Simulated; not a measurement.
# Neighbours in Au₂S, shell by shell

Au₂S, cubic, space group Pn3̄m (No. 224), with a = 5.328 Å. This is the relaxed structure, by PBE.

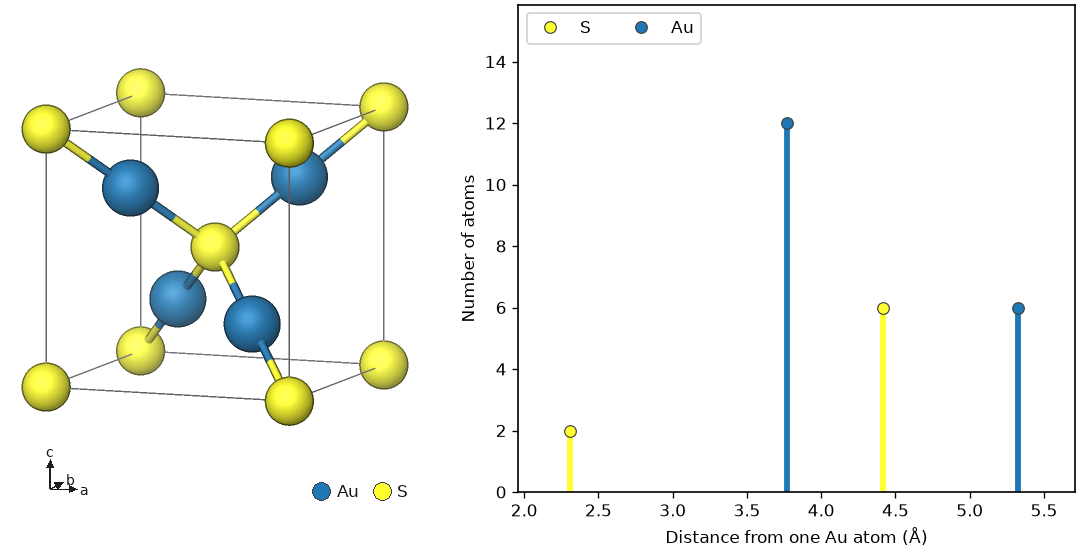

Counting outward from one Au, the atoms come in shells: 2 S at 2.31 Å, 12 Au at 3.77 Å, 6 S at 4.42 Å and 6 Au at 5.33 Å. A pair distribution function has its peaks at these distances, each broadened by the atoms' motion. The nearest other Au atoms lie 3.77 Å away, 1.63 times as far as the first shell.

| distance (Å) | element | atoms |
| --- | --- | --- |
| 2.307 | S | 2 |
| 3.767 | Au | 12 |
| 4.418 | S | 6 |
| 5.328 | Au | 6 |

Whether Au₂S takes this structure at room conditions isn't tested here.

Cost of the run (cell relaxation, PBE, Au2S, 6 atoms, k-mesh 5×5×5, cutoff 420 eV): 14 s of wall time on 1 thread of Arm Neoverse V1, shared host.
